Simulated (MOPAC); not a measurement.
**C4H12Pb (tetramethyllead) at AM1**

What is the adiabatic ionisation energy of C4H12Pb (tetramethyllead) at AM1? 

The calculation is run with MOPAC 23.2.5.

4 further runs of the same task are left out: 1 that didn't finish, 3 set aside as unsound or not needed.

**Experimental background.**

CRC Handbook of Chemistry and Physics quotes, for the gas at 298.15 K: heat of formation 32.5 kcal/mol.

The results are compared with them further down.

**1. The molecule**

C4H12Pb has 17 atoms, charge 0, and is taken as a singlet. As SMILES, `[CH3][Pb]([CH3])([CH3])[CH3]`. All atoms were displaced at random from a relaxed shape. The run starts from this shape.

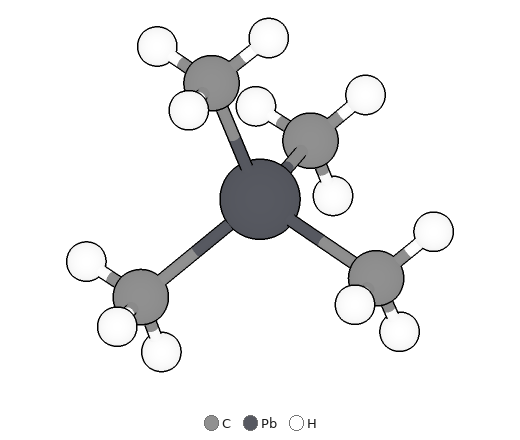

Viewed from a chosen angle; carbon grey, lead dark grey, hydrogen white.

**2. A geometry optimisation at AM1**

mol.mop reads:

```
AM1 DISP GRADIENTS GNORM=0.01 EF MULLIK CYCLES=300 AUX(PRECISION=6) T=10M THREADS=1
C4H12Pb charge 0

C     -1.213454 1     0.807413 1     1.781880 1
Pb     0.000899 1     0.006420 1     0.009421 1
C      2.242185 1     0.389333 1     0.364993 1
C     -0.334309 1    -2.253494 1    -0.227187 1
C     -0.673417 1     1.057921 1    -1.928576 1
H     -1.035755 1     1.857509 1     1.878667 1
H     -0.929955 1     0.291265 1     2.675885 1
H     -2.257287 1     0.621187 1     1.595857 1
H      2.382732 1     1.459727 1     0.466667 1
H      2.822670 1     0.031362 1    -0.479951 1
H      2.553046 1    -0.104694 1     1.271491 1
H     -1.389047 1    -2.466435 1    -0.375741 1
H     -0.029402 1    -2.757307 1     0.665155 1
H      0.216846 1    -2.643238 1    -1.079192 1
H     -0.117817 1     0.720547 1    -2.752464 1
H     -1.723496 1     0.893755 1    -2.085103 1
H     -0.530616 1     2.140320 1    -1.808294 1
```

On the command line:

```bash
mopac mol.mop
```

mol.out:

```text
MOPAC v23.2.5
AM1 CALCULATION RESULTS
[...]
 *  GNORM      - EXIT WHEN GRADIENT NORM DROPS BELOW 0.010
[...]
           Empirical Formula: C4 H12 Pb  =    17 atoms
      MOLECULAR POINT GROUP   :   C1
[...]
 CYCLE:     1 TIME:   0.008 TIME LEFT: 10.00M  GRAD.:   139.458 HEAT:  43.19849
[...]
 CYCLE:    73 TIME:   0.008 TIME LEFT:  9.99M  GRAD.:     0.047 HEAT:  27.84644
[...]
     SCF FIELD WAS ACHIEVED
[...]
                              SUM =         27.84644 KCAL/MOL = FINAL HEAT OF FORMATION
          TOTAL ENERGY            =       -766.21279 EV
          ELECTRONIC ENERGY       =      -2976.33699 EV
          CORE-CORE REPULSION     =       2210.12420 EV
          COSMO AREA              =        157.98 SQUARE ANGSTROMS
          COSMO VOLUME            =        155.40 CUBIC ANGSTROMS
          GRADIENT NORM           =          0.04681          =       0.01135 PER ATOM
          IONIZATION POTENTIAL    =          9.630747 EV
          HOMO LUMO ENERGIES (EV) =         -9.631 -0.289
          NO. OF FILLED LEVELS    =         16
          MOLECULAR WEIGHT        =        267.3388         POINT GROUP:  Td
[...]
                             CARTESIAN COORDINATES
   1    C       -1.137156449     0.744716934     1.667352766
   2   Pb        0.001483645     0.003655771     0.001901664
   3    C        2.090634614     0.379303623     0.339510868
   4    C       -0.324245310    -2.110867287    -0.202885767
   5    C       -0.624839992     1.000605078    -1.796208903
   6    H       -0.953134366     1.832109084     1.794676869
   7    H       -0.835400623     0.213081430     2.594086246
   8    H       -2.219656610     0.577058247     1.486979839
   9    H        2.260608282     1.469173895     0.465233874
  10    H        2.682338390     0.015630640    -0.526578359
  11    H        2.424253094    -0.149791735     1.256713382
  12    H       -1.405295452    -2.310283904    -0.358025351
  13    H        0.014636402    -2.634444645     0.715536606
[...]
              NET ATOMIC CHARGES AND DIPOLE CONTRIBUTIONS
  ATOM NO.   TYPE          CHARGE      No. of ELECS.   s-Pop       p-Pop
    1          C          -0.463732        4.4637     1.24506     3.21867
    2         Pb           0.704092        3.2959     1.40366     1.89225
    3          C          -0.463628        4.4636     1.24506     3.21857
    4          C          -0.463768        4.4638     1.24506     3.21870
    5          C          -0.463709        4.4637     1.24506     3.21865
    6          H           0.095887        0.9041     0.90411
    7          H           0.095907        0.9041     0.90409
    8          H           0.095888        0.9041     0.90411
    9          H           0.095898        0.9041     0.90410
   10          H           0.095901        0.9041     0.90410
   11          H           0.095914        0.9041     0.90409
   12          H           0.095879        0.9041     0.90412
[...]
 DIPOLE           X         Y         Z       TOTAL
 POINT-CHG.     0.002     0.001    -0.000     0.002
 HYBRID        -0.001    -0.001    -0.000     0.002
 SUM            0.000     0.000    -0.000     0.001
[...]
 * JOB ENDED NORMALLY *
[...]
```

Wall time 0.44 s (1 thread of Arm Neoverse N1, shared host).

Steps, from the record of the run:

| step | energy from the first frame kept (eV) | largest force (eV/Å) |
| --- | --- | --- |
| 0 | 0.0000 | 2.5334 |
| 3 | -0.4170 | 1.3857 |
| 6 | -0.5414 | 0.6690 |
| 9 | -0.6291 | 0.8130 |
| 12 | -0.6554 | 0.1509 |
| 15 | -0.6611 | 0.2118 |
| 18 | -0.6627 | 0.0670 |
| 21 | -0.6634 | 0.0263 |
| 24 | -0.6642 | 0.0349 |
| 27 | -0.6652 | 0.0356 |
| 30 | -0.6655 | 0.0126 |
| 33 | -0.6656 | 0.0090 |
| 36 | -0.6656 | 0.0085 |
| 39 | -0.6657 | 0.0062 |
| 42 | -0.6657 | 0.0073 |
| 45 | -0.6657 | 0.0062 |
| 48 | -0.6657 | 0.0031 |
| 51 | -0.6657 | 0.0011 |
| 54 | -0.6657 | 0.0016 |
| 57 | -0.6657 | 0.0019 |
| 60 | -0.6657 | 0.0022 |
| 63 | -0.6657 | 0.0012 |
| 66 | -0.6657 | 0.0009 |
| 69 | -0.6657 | 0.0013 |
| 72 | -0.6657 | 0.0011 |

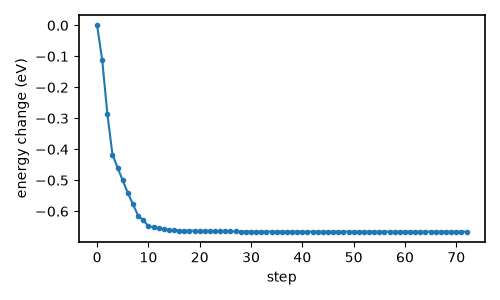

Energy along the run.

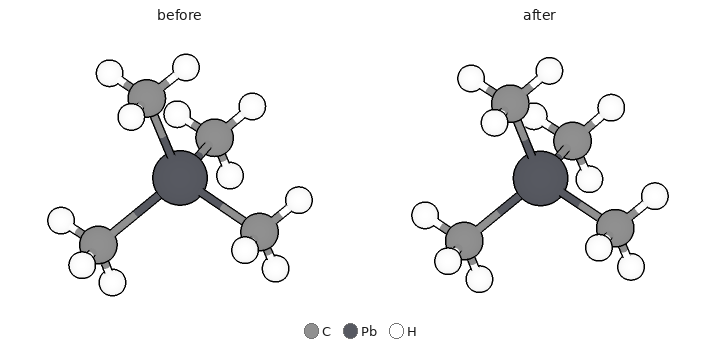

Before and after, at one scale.

After the run. Bond lengths: C1–Pb2 2.149 Å, Pb2–C3 2.149 Å, Pb2–C4 2.149 Å, Pb2–C5 2.149 Å, C1–H6 1.110 Å, C1–H7 1.110 Å, C1–H8 1.110 Å, C3–H9 1.110 Å, C3–H10 1.110 Å, C3–H11 1.110 Å, C4–H12 1.110 Å, C4–H13 1.110 Å, C4–H14 1.110 Å, C5–H15 1.110 Å, C5–H16 1.110 Å, C5–H17 1.110 Å. Some angles: C1–Pb2–C3 109.4°, C1–Pb2–C4 109.4°, C1–Pb2–C5 109.5°, C3–Pb2–C4 109.5°, C3–Pb2–C5 109.5°, C4–Pb2–C5 109.4°, Pb2–C1–H6 109.8°, Pb2–C1–H7 109.7°, Pb2–C1–H8 109.8°, Pb2–C3–H9 109.8°.

**3. The doublet cation: a structure relaxation at AM1**

c4h12pb.mop reads:

```
DOUBLET DISP UHF GNORM=0.05 CHARGE=1 CYCLES=300 AM1 AUX(PRECISION=6) THREADS=1
C4H12Pb

C     -1.137156 +1     0.744717 +1     1.667353 +1
Pb     0.001484 +1     0.003656 +1     0.001902 +1
C      2.090635 +1     0.379304 +1     0.339511 +1
C     -0.324245 +1    -2.110867 +1    -0.202886 +1
C     -0.624840 +1     1.000605 +1    -1.796209 +1
H     -0.953134 +1     1.832109 +1     1.794677 +1
H     -0.835401 +1     0.213081 +1     2.594086 +1
H     -2.219657 +1     0.577058 +1     1.486980 +1
H      2.260608 +1     1.469174 +1     0.465234 +1
H      2.682338 +1     0.015631 +1    -0.526578 +1
H      2.424253 +1    -0.149792 +1     1.256713 +1
H     -1.405295 +1    -2.310284 +1    -0.358025 +1
H      0.014636 +1    -2.634445 +1     0.715537 +1
H      0.245985 +1    -2.496579 +1    -1.073825 +1
H     -0.039854 +1     0.620627 +1    -2.659855 +1
H     -1.703813 +1     0.809640 +1    -1.974651 +1
H     -0.459785 +1     2.093964 +1    -1.697012 +1
```

On the command line:

```bash
mopac c4h12pb.mop
```

c4h12pb.out, cut to the lines that bear on the results:

```text
MOPAC v23.2.5
AM1 CALCULATION RESULTS
[...]
 *  GNORM      - EXIT WHEN GRADIENT NORM DROPS BELOW 0.050
[...]
           Empirical Formula: C4 H12 Pb  =    17 atoms
      MOLECULAR POINT GROUP   :   Td
[...]
 CYCLE:     1 TIME:   0.023 TIME LEFT:  2.00D  GRAD.:    88.211 HEAT:  230.5440
[...]
 CYCLE:    66 TIME:   0.008 TIME LEFT:  2.00D  GRAD.:     0.041 HEAT:  219.5005
[...]
     SCF FIELD WAS ACHIEVED
[...]
                              SUM =        219.50051 KCAL/MOL = FINAL HEAT OF FORMATION
          TOTAL ENERGY            =       -757.90188 EV
          ELECTRONIC ENERGY       =      -2964.50803 EV
          CORE-CORE REPULSION     =       2206.60615 EV
          COSMO AREA              =        159.20 SQUARE ANGSTROMS
          COSMO VOLUME            =        157.94 CUBIC ANGSTROMS
          GRADIENT NORM           =          0.04106          =       0.00996 PER ATOM
          IONIZATION POTENTIAL    =         13.615686 EV
          ALPHA SOMO LUMO (EV)    =        -13.616 -6.024
          BETA  SOMO LUMO (EV)    =        -13.874 -7.062
          NO. OF ALPHA ELECTRONS  =         16
          NO. OF BETA  ELECTRONS  =         15
          MOLECULAR WEIGHT        =        267.3388         POINT GROUP:  C2v
[...]
                             CARTESIAN COORDINATES
[...]
              NET ATOMIC CHARGES AND DIPOLE CONTRIBUTIONS
  ATOM NO.   TYPE          CHARGE      No. of ELECS.   s-Pop       p-Pop
    1          C          -0.341254        4.3413     1.28510     3.05615
    2         Pb           0.912513        3.0875     1.59834     1.48915
    3          C          -0.340909        4.3409     1.28524     3.05567
    4          C          -0.489292        4.4893     1.25766     3.23163
    5          C          -0.487674        4.4877     1.25777     3.22990
    6          H           0.159162        0.8408     0.84084
    7          H           0.159193        0.8408     0.84081
    8          H           0.146659        0.8533     0.85334
    9          H           0.159280        0.8407     0.84072
   10          H           0.146761        0.8532     0.85324
   11          H           0.159309        0.8407     0.84069
   12          H           0.136008        0.8640     0.86399
[...]
                    (S**2)  =    1.241421
[...]
 * JOB ENDED NORMALLY *
[...]
```

It took 0.48 s on 1 thread of Arm Neoverse N1, shared host.

The path in brief:

| step | energy from the first frame kept (eV) | largest force (eV/Å) |
| --- | --- | --- |
| 0 | 0.0000 | 2.0541 |
| 3 | -0.3048 | 1.2135 |
| 6 | -0.3824 | 0.3543 |
| 9 | -0.3980 | 0.6711 |
| 12 | -0.4295 | 0.2959 |
| 15 | -0.4540 | 0.2002 |
| 18 | -0.4642 | 0.1419 |
| 21 | -0.4683 | 0.0378 |
| 24 | -0.4696 | 0.0569 |
| 27 | -0.4723 | 0.0521 |
| 30 | -0.4739 | 0.0534 |
| 33 | -0.4760 | 0.0672 |
| 36 | -0.4772 | 0.0251 |
| 39 | -0.4786 | 0.0267 |
| 42 | -0.4788 | 0.0077 |
| 45 | -0.4788 | 0.0063 |
| 48 | -0.4788 | 0.0160 |
| 51 | -0.4789 | 0.0026 |
| 54 | -0.4789 | 0.0014 |
| 57 | -0.4789 | 0.0040 |
| 60 | -0.4789 | 0.0020 |
| 63 | -0.4789 | 0.0010 |
| 65 | -0.4789 | 0.0007 |

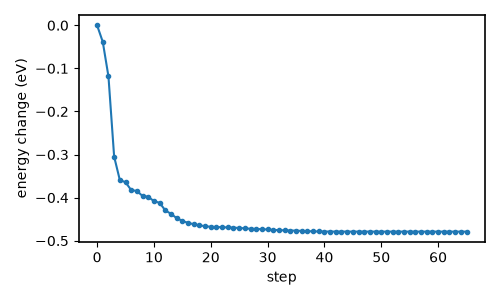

Energy along the run.

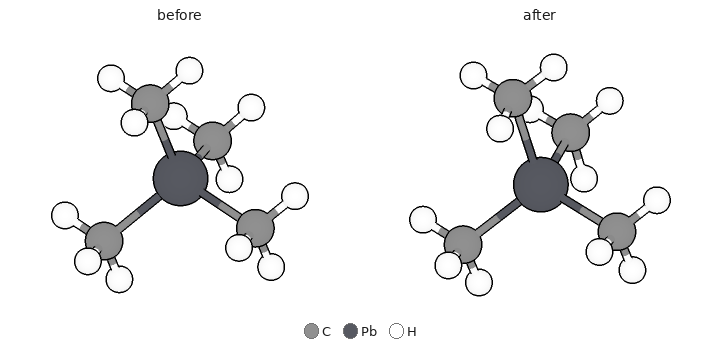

Before and after, at one scale.

After the run. Bond lengths: C1–Pb2 2.229 Å, Pb2–C3 2.230 Å, Pb2–C4 2.140 Å, Pb2–C5 2.141 Å, C1–H6 1.107 Å, C1–H7 1.107 Å, C1–H8 1.117 Å, C3–H9 1.107 Å, C3–H10 1.117 Å, C3–H11 1.107 Å, C4–H12 1.115 Å, C4–H13 1.111 Å, C4–H14 1.115 Å, C5–H15 1.115 Å, C5–H16 1.115 Å, C5–H17 1.111 Å. Some angles: C1–Pb2–C3 93.4°, C1–Pb2–C4 112.3°, C1–Pb2–C5 112.3°, C3–Pb2–C4 112.1°, C3–Pb2–C5 112.4°, C4–Pb2–C5 112.9°, Pb2–C1–H6 110.3°, Pb2–C1–H7 109.9°, Pb2–C1–H8 87.7°, Pb2–C3–H9 110.4°.

**4. What came out**

At AM1:

| quantity | value |
| --- | --- |
| run 1, AM1: total energy at the end | -28.15780 Eh |
| run 1, AM1: dipole moment | 0.00 D |
| run 1, AM1: HOMO energy | -9.63 eV |
| run 1, AM1: LUMO energy | -0.29 eV |
| run 1, AM1: HOMO–LUMO gap | 9.34 eV |
| run 1, AM1: heat of formation | 27.8 kcal/mol |
| doublet cation: total energy at the end | -27.85238 Eh |
| doublet cation: HOMO energy (over α and β) | -13.62 eV |
| doublet cation: LUMO energy (over α and β) | -7.06 eV |
| doublet cation: heat of formation | 219.5 kcal/mol |
| doublet cation: ⟨S²⟩ | 1.241 |
| adiabatic ionisation energy (to the doublet cation, no zero-point term) | 8.311 eV |

In words: The adiabatic ionisation energy (to the doublet cation, no zero-point term) is 8.31 eV (192 kcal/mol). The optimisation (run 1, AM1) took 72 steps and changed the energy by -0.666 eV. The measured heat of formation at 298 K is 32.5 kcal/mol (CRC Handbook of Chemistry and Physics); the method is off by -4.6 kcal/mol. ⟨S²⟩ (doublet cation) is 1.24 where a pure doublet has 0.75: the reference is spin-contaminated. The optimisation (doublet cation) took 65 steps and changed the energy by -0.479 eV.
